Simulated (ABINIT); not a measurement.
Two runs on BN (P6_3mc).

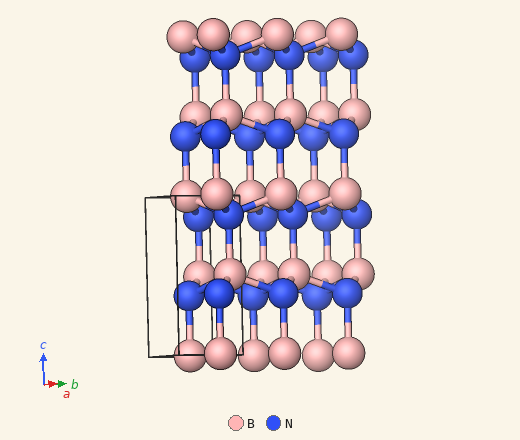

The structure (boron pink, nitrogen blue). 2×3×2 cells are drawn. Some periodic images of atoms are drawn too.

The database entry behind the starting cell has ideal inner coordinates that were not refined, so it need not match the best structure at ambient conditions.

The structure is hexagonal, space group P6_3mc (No. 186). Conventional cell: a = 2.536 Å, b = 2.536 Å, c = 4.199 Å, α = 90.00°, β = 90.00°, γ = 120.00°. B has 4 N at 1.56 to 1.57 Å nearest. Nearest to N lie 4 B at 1.56 to 1.57 Å. Farther neighbours and most contacts between anions are not listed.

```
B N
1.0
     2.53600    0.00000    0.00000
    -1.26800    2.19624    0.00000
     0.00000    0.00000    4.19900
B N
2 2
Direct
  0.66667 0.33333 0.00000
  0.33333 0.66667 0.50000
  0.66667 0.33333 0.37500
  0.33333 0.66667 0.87500
```

The cell and positions come from the Crystallography Open Database and are kept as given unless a step says otherwise. This is not the form that BN usually takes at ambient conditions.

The first (ABINIT, G0W0 on PBE, norm-conserving files, 6×6×4 mesh, 82 bands, screening to 149.7 eV, Godby-Needs plasmon pole) moved the gap on the mesh from 5.28 eV to 6.64 eV.

Question: What gap does the second give (ABINIT, G0W0 on PBE, norm-conserving files, 6×6×4 mesh, 283 bands, screening to 359.2 eV, Godby-Needs plasmon pole)?

6.91 eV, that is +0.27 eV from the first. More bands and a higher cutoff deepen the correlation part, unequally for the two edges.

The 6×6×4 mesh is coarse for this cell, which bears on the long-range parts of exchange and screening.

Wall times in the study that this comes from, which may hold more runs than are used here (ABINIT, PBE, BN, 4 atoms, cutoff 36 Ha), all on 4 MPI ranks of Arm Neoverse V1, shared host:

| run | k-mesh | bands | screening cutoff | frequencies | wall time |
| --- | --- | --- | --- | --- | --- |
| SCF | 9×9×6 | – | – | – | 10 s |
| states at fixed density | 6×6×4 | 609 | – | – | 31 s |
| screening | 6×6×4 | 82 | 5.5 Ha | plasmon pole | 31 s |
| G0W0 self-energy | 6×6×4 | 82 | 5.5 Ha | plasmon pole | 13 s |
| screening | 6×6×4 | 283 | 13.2 Ha | plasmon pole | 6.9 min |
| G0W0 self-energy | 6×6×4 | 283 | 13.2 Ha | plasmon pole | 7 min |

Each time is that of one step. Some steps read the files of earlier runs, which need not all be listed here.

[Paths, hosts, dates, memory and timing lines, banners, echoed tables and standing remarks are left out of the program output.]

[Logs are printed without paths, hosts, clocks, repeated set-up lines and the standing remarks that a program may print on its own settings, such as how far it seeks lower states.]

[Runs of the session that timed out or met a known fault of the program may be left out.]

[Hosts, paths, dates, database ids (printed as entryN), source tags and the programs' standing remarks are cut or masked in the printed files.]

[G0W0 gaps are taken among the corrected bands and points alone; a level outside them can change the order at an edge.]

[Where the unnamed code stands beside ABINIT at settings called matched, ABINIT's density can come from a denser mesh and the files from another edition; pairs whose starting gaps differed by over 0.03 eV were left out, so agreement reads better than it is.]
